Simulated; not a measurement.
## Field-gradient calculation, with input and output: In2Si2O7 (part 1 of 2)

System: In2Si2O7 (Fd-3m, 22 atoms in the cell).
Method: DFT, r2SCAN, plane-wave PAW, default files, scalar-relativistic, no spin polarisation.

The structure derives from an entry of the Crystallography Open Database. It belongs to a series of runs on one base structure; here: functional r2SCAN. Figures and captions count atoms from 1; the log counts them from 0 in places.

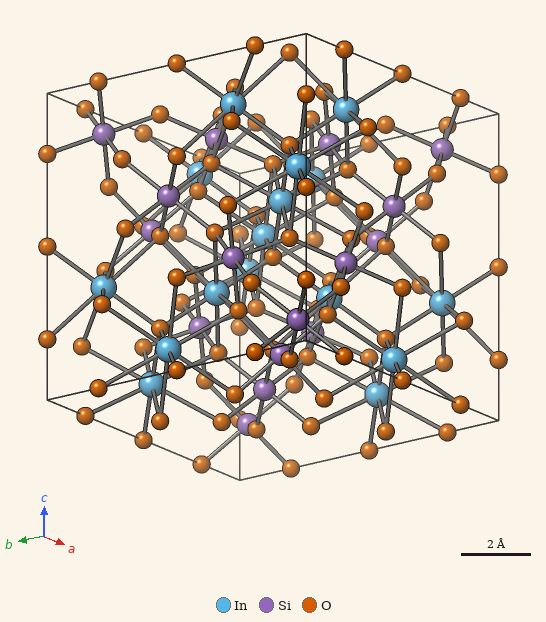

**Figure 1.** The input geometry (ball-and-stick view of the cell 4 times as large as that of the calculation, set on its symmetry axes, seen at an oblique angle; bonded neighbours outside the cell are drawn too).

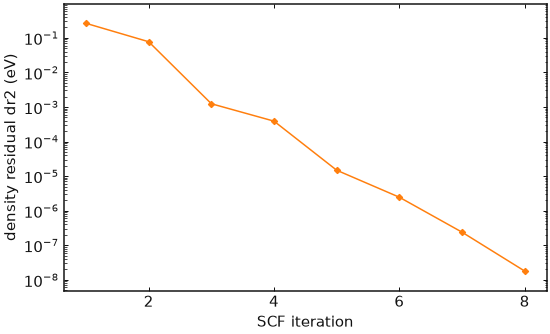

**Figure 2.** Convergence of the self-consistent field: density residual dr2 against the SCF iteration. The residual falls at every step.

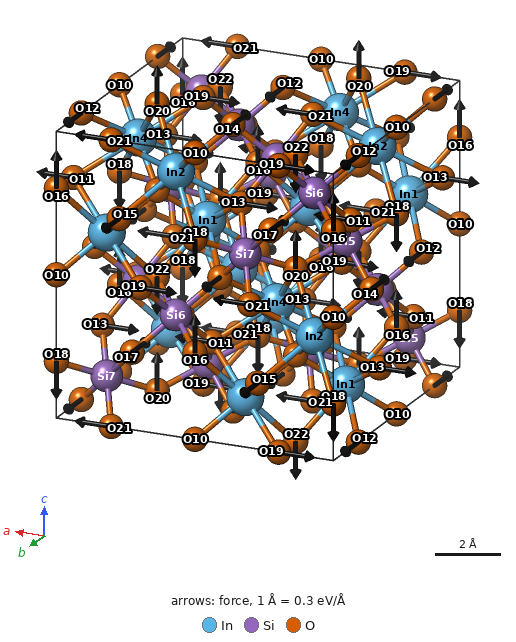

**Figure 3.** Forces on the atoms as black arrows (ball-and-stick view of the cell 4 times as large as that of the calculation, set on its symmetry axes, seen at an oblique angle; bonded neighbours outside the cell are drawn too; atoms are numbered from 1 in the order of the input). The largest act on O11, O12, O13, O14, O15, O16 and 6 more (0.38 eV/Å). The geometry is not a stationary point of this energy.

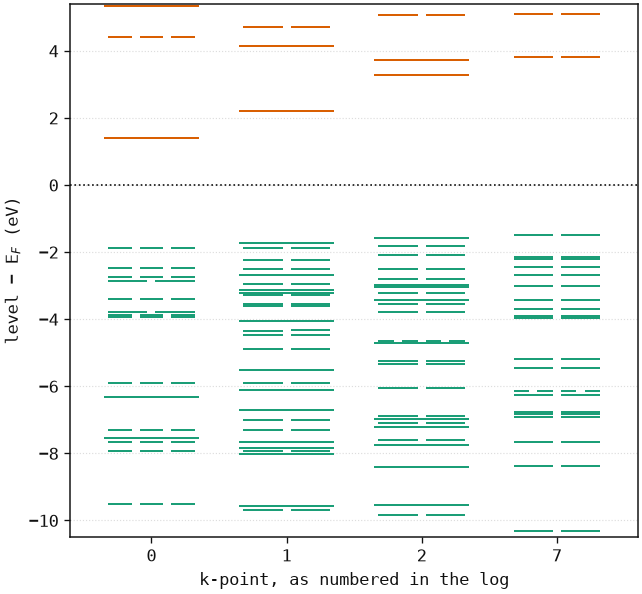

**Figure 4.** Kohn–Sham levels near the Fermi level (dotted) at the few k-points that the log prints; levels within 0.02 eV of each other stand side by side. Among these points the highest filled and lowest empty levels are 2.89 eV apart; the gap on the full mesh, 2.81 eV, has an edge at a point that isn't printed.

The input that produced these results follows, with the program's output.

The input:
```yaml
crystal:
  lattice:
    - [0.0, 4.7065, 4.7065]
    - [4.7065, 0.0, 4.7065]
    - [4.7065, 4.7065, 0.0]
  atoms:
    - { symbol: In, position: [0.625, 0.625, 0.625] }
    - { symbol: In, position: [0.125, 0.625, 0.625] }
    - { symbol: In, position: [0.625, 0.625, 0.125] }
    - { symbol: In, position: [0.625, 0.125, 0.625] }
    - { symbol: Si, position: [0.125, 0.125, 0.125] }
    - { symbol: Si, position: [0.625, 0.125, 0.125] }
    - { symbol: Si, position: [0.125, 0.125, 0.625] }
    - { symbol: Si, position: [0.125, 0.625, 0.125] }
    - { symbol: O, position: [0.75, 0.75, 0.75] }
    - { symbol: O, position: [0.5, 0.5, 0.5] }
    - { symbol: O, position: [0.4478, 0.0522, 0.0522] }
    - { symbol: O, position: [0.8022, 0.1978, 0.8022] }
    - { symbol: O, position: [0.0522, 0.4478, 0.4478] }
    - { symbol: O, position: [0.1978, 0.8022, 0.1978] }
    - { symbol: O, position: [0.0522, 0.4478, 0.0522] }
    - { symbol: O, position: [0.8022, 0.8022, 0.1978] }
    - { symbol: O, position: [0.4478, 0.0522, 0.4478] }
    - { symbol: O, position: [0.1978, 0.1978, 0.8022] }
    - { symbol: O, position: [0.8022, 0.1978, 0.1978] }
    - { symbol: O, position: [0.0522, 0.0522, 0.4478] }
    - { symbol: O, position: [0.1978, 0.8022, 0.8022] }
    - { symbol: O, position: [0.4478, 0.4478, 0.0522] }
kpoints:
  mp_grid: { grid: [4, 4, 4] }
scf:
  occupations: { method: fermi_dirac, width: 0.01 }
hamiltonian:
  xc: r2scan
  pseudopotentials: { kind: paw }
output:
  forces: true
  stress: true
  populations: true
  efg:
    quadrupole_moments_barn: { In: 0.772, O: -0.02558 }
    contact_densities: true
```

Launch command:
```bash
dft run input.yaml --threads 4 --pin off --max-ram 8192MiB --backend cpu --events-out ev --progress --plain --runs-dir out
```

What the program printed:
```
In: output.efg is read without spin–orbit coupling, which moves field gradients at and beside such atoms by some per cent and up to a factor of two; PAW files take it under magnetization.noncollinear and magnetization.spin_orbit
Engine: dft, aarch64-unknown-linux-gnu
Pseudopotentials: kind: paw
Pseudopotential: In, paw, valence charge 13, recommended cutoff 500 eV (meta_gga), In.paw
Pseudopotential: Si, paw, valence charge 4, recommended cutoff 500 eV (meta_gga), Si.paw
Pseudopotential: O, paw, valence charge 6, recommended cutoff 500 eV (meta_gga), O.paw
Functional definition: r2SCAN
  parameter k0 = 0.174
  parameter k1 = 0.065
  parameter a1 = 4.9479
  exchange = r2scan_x(k0 = k0, k1 = k1, a1 = a1)
  correlation = r2scan_c
Crystal: 22 atoms, lattice volume = 208.509 Å³
Basis set: ecut = 500 eV, 5209 PW (Γ), exchange–correlation on 200×200×200 points (64 copies of the dense FFT grid, shifted against one another)
Bands: 98, of which v1, the nominal top of the filled ones, is band 76 counted from 1 (75 counted from 0)
Symmetry: 48 space group operations
Space group: Fd-3m (ITA 227), of the structure as read, at distance tolerance 5.9e-5 Å
k-points: 8 of 64
Non-local potential: In, projectors of the file, l = 0: 2, l = 1: 2, l = 2: 2, l = 3: 2
Non-local potential: Si, projectors of the file, l = 0: 2, l = 1: 2, l = 2: 2
Non-local potential: O, projectors of the file, l = 0: 2, l = 1: 2, l = 2: 1
PAW form: soft (Blöchl's): semilocal exchange-correlation on the pseudo side does not see the compensation charge
PAW frozen core: In, regenerated for the run's functional (the file was generated under x = pbe(κ = 0.804, μ = 0.2195149727645171), c = pbe(β = 0.06672455060314922))
PAW frozen core: Si, regenerated for the run's functional (the file was generated under x = pbe(κ = 0.804, μ = 0.2195149727645171), c = pbe(β = 0.06672455060314922))
PAW frozen core: O, regenerated for the run's functional (the file was generated under x = pbe(κ = 0.804, μ = 0.2195149727645171), c = pbe(β = 0.06672455060314922))
PAW one-centre angular grid: In, 590 points (default); XC on 289 of its mesh's 2783 points in the sphere
PAW one-centre angular grid: Si, 302 points (default); XC on 160 Gauss nodes
PAW one-centre angular grid: O, 302 points (default); XC on 160 Gauss nodes
Initial density: superposition of atomic densities (neutral atoms: chi_scale 0, normalization atom), corrected by the library's trained network
Initial wavefunctions: pseudopotential atomic-orbital guess
Functional: x = r2scan, c = r2scan; τ floored in thin density (d = 2e-4 eV/Å³)
SCF iter   1: F=—  HF=-32979.224626 eV  |F-HF|=—  |Δ(HF+E_count)|=         —  Δρ=1.25e-2  dr2=2.63e-1  dr2_τ=1.33e0  ethr=1.77e-3  ⟨swp⟩=6.2  Hψ=3379  notcnv=0  defer=43
preconditioner: auto → Resta (q_TF=auto, 2.588 Å⁻¹)  ε∞=3.8  [insulator: Δε(μ)=2.813 eV  Ē_g=18.813 eV  σ=0.010 eV  W_gap=1.00  n_scr=58 (ndim 8)  ℏωp=31.7 eV  f_vac=0.003  D(μ)=0.00/eV (n_scr^D=0)  ε∞_Penn≈3.8]
SCF iter   2: F=—  HF=-32980.030962 eV  |F-HF|=—  |Δ(HF+E_count)|=   8.06e-1  Δρ=7.35e-3  dr2=7.72e-2  dr2_τ=3.84e-3  ethr=1.73e-4  ⟨swp⟩=2.5  Hψ=1550  notcnv=0  defer=142
SCF iter   3: F=—  HF=-32980.021810 eV  |F-HF|=—  |Δ(HF+E_count)|=   9.15e-3  Δρ=1.11e-3  dr2=1.24e-3  dr2_τ=2.18e-4  ethr=5.08e-5  ⟨swp⟩=2.1  Hψ=1013  notcnv=0  defer=142
SCF iter   4: F=—  HF=-32980.022042 eV  |F-HF|=—  |Δ(HF+E_count)|=   2.31e-4  Δρ=4.26e-4  dr2=3.89e-4  dr2_τ=3.32e-5  ethr=8.16e-7  ⟨swp⟩=2.0  Hψ=1275  notcnv=0  defer=142
SCF iter   5: F=—  HF=-32980.021962 eV  |F-HF|=—  |Δ(HF+E_count)|=   7.96e-5  Δρ=9.37e-5  dr2=1.48e-5  dr2_τ=1.44e-6  ethr=2.56e-7  ⟨swp⟩=2.0  Hψ=1230  notcnv=0  defer=142
SCF iter   6: F=—  HF=-32980.021784 eV  |F-HF|=—  |Δ(HF+E_count)|=   1.78e-4  Δρ=3.84e-5  dr2=2.45e-6  dr2_τ=3.34e-7  ethr=9.72e-9  ⟨swp⟩=2.0  Hψ=1199  notcnv=0  defer=142
SCF iter   7: F=—  HF=-32980.021784 eV  |F-HF|=—  |Δ(HF+E_count)|=   3.38e-7  Δρ=1.27e-5  dr2=2.39e-7  dr2_τ=4.06e-8  ethr=1.61e-9  ⟨swp⟩=2.0  Hψ=1208  notcnv=0  defer=142
SCF iter   8: F=-32980.021784 eV  HF=-32980.021784 eV  |F-HF|=1.75e-9  |Δ(HF+E_count)|=   2.66e-9  Δρ=3.12e-6  dr2=1.79e-8  dr2_τ=8.03e-10  ethr=6.58e-11  ⟨swp⟩=13.1  Hψ=4308  notcnv=0
SCF 1 converged in 8 iterations: F = -32980.021784 eV  dr2 = 1.79e-8
  greatest PAW one-centre occupation: 0.991 electrons in one spin orbital (limit 2), on the In atom at site 3 (counted from 0), in its partial waves of l = 2
SCF converged after 8 iterations
Free energy (F): -32980.021784 eV
Harris-Foulkes:  -32980.021784 eV  (|F-HF|=1.75e-9)
Internal energy: -32980.021784 eV  (E = F + TS)
E sigma→0 (E₀):  -32980.021784 eV
Fermi energy:    11.771139 eV
--- Per-component energies (eV) ---
  E_band       = 203.341779
  E_kinetic    = 3686.009284
  E_local      = -7863.288699  (includes V_loc(G=0)·N_el)
  E_nonlocal   = 2239.459180
  E_hartree    = 2982.330203
  E_xc         = -2046.407501
  E_vxc        = -2118.511485  (∫ρ·V_xc dr)
  E_paw        = -21094.962324  (= ΣΔE_a)
  E_vpaw       = -1836.268010  (= ΣTr[D̂ρ^β])
  E_aug_tail   = 0.014956  (compensation charges beyond the density's cutoff)
  E_vtau       = 131.260308  (kinetic-family band-sum trace: ∫τ·v_τ [+ j·A + Jᵃ·Aᵃ] dr)
  E_ewald      = -10886.286161
  E_core_change = 3.109279  (= ΣΔE_core)
  E_smearing   = -0.000000  (= −TS)
  E_closure    = 0.000000  (closes the sum)
  Σ components = -32980.021784   (vs F -32980.021784, Δ=0.00e0)
--- Forces (eV/Å), atoms counted from 1 ---
  atom   1  In     0.00000000    -0.00000000    -0.00000000
  atom   2  In     0.00000000    -0.00000000     0.00000000
  atom   3  In     0.00000000    -0.00000000    -0.00000000
  atom   4  In     0.00000000    -0.00000000    -0.00000000
  atom   5  Si    -0.00000000     0.00000000    -0.00000000
  atom   6  Si    -0.00000000     0.00000000     0.00000000
  atom   7  Si    -0.00000000     0.00000000     0.00000000
  atom   8  Si    -0.00000000    -0.00000000     0.00000000
  atom   9  O      0.00000000    -0.00000000     0.00000000
  atom  10  O      0.00000000     0.00000000    -0.00000000
  atom  11  O      0.38075610     0.00000000     0.00000000
  atom  12  O     -0.00000000     0.38075610     0.00000000
  atom  13  O     -0.38075610     0.00000000     0.00000000
  atom  14  O      0.00000000    -0.38075610     0.00000000
  atom  15  O      0.00000000     0.38075610    -0.00000000
  atom  16  O     -0.00000000     0.00000000     0.38075610
  atom  17  O      0.00000000    -0.38075610    -0.00000000
  atom  18  O     -0.00000000    -0.00000000    -0.38075610
  atom  19  O     -0.38075610    -0.00000000    -0.00000000
  atom  20  O      0.00000000    -0.00000000     0.38075610
  atom  21  O      0.38075610    -0.00000000    -0.00000000
  atom  22  O     -0.00000000    -0.00000000    -0.38075610
  max |Σ_I F_I| component: 1.67e-16 eV/Å
--- Stress (GPa, compression-positive) ---
        1.419841       0.000000       0.000000
        0.000000       1.419841      -0.000000
       -0.000000      -0.000000       1.419841
  P = ⅓ Tr σ = 1.4198 GPa (14.198 kbar)
```

The run behind this (22 atoms in its input) took 18 s of wall time on 4 threads of Arm Neoverse N1, with a peak memory of 1.4 GiB. The host was shared, and the program was a development build.
